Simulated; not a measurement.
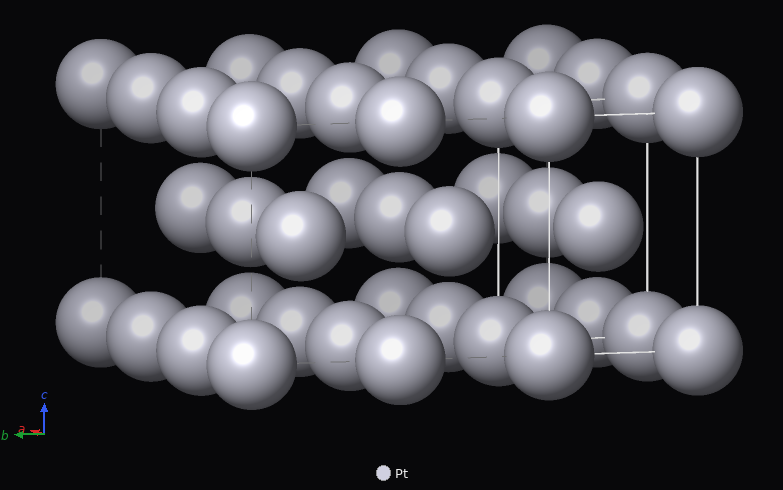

Structure drawing (spheres-only), viewed from a general direction. One conventional unit cell is drawn solid; the view covers 3×3×1 cells.

Pt, space group I4/mmm (No. 139), a = 2.63 Å, b = 2.63 Å, c = 4.01 Å, α = 90.00°, β = 90.00°, γ = 90.00°.

The calculation used DFT r2SCAN, scalar-relativistic, plane waves, PAW, with an energy cutoff of 500 eV, k-points about 0.14 Å⁻¹ apart, Gaussian smearing of 0.15 eV, no spin polarisation.

**Is it conducting or gapped at this level?**

A metal: bands cross the Fermi level.

**What is the computed pressure?**

The computed pressure is 35.0 GPa (compressed: it would expand). The stress isn't hydrostatic: its largest component is 39.4 GPa.

The cell started as a measured structure from the Crystallography Open Database. The cell was then strained or its atoms displaced on purpose. The program was used for an electronic-structure calculation on it.

At this level of theory the run's own cell isn't at rest (compressed, at 35 GPa), so its distances can differ from those at equilibrium, the more so the softer the solid.

Timing: the r2SCAN single point behind this took 18 s of wall time on one thread of Intel Xeon Platinum 8259CL (Skylake/Cascade Lake), with a peak memory of 0.51 GiB. Launch command: `dft run input.yaml --threads 1 --pin off --max-ram 2560MiB --backend cpu --events-out ev --progress --plain --runs-dir out`. The host was shared with other jobs. The program was a development build.
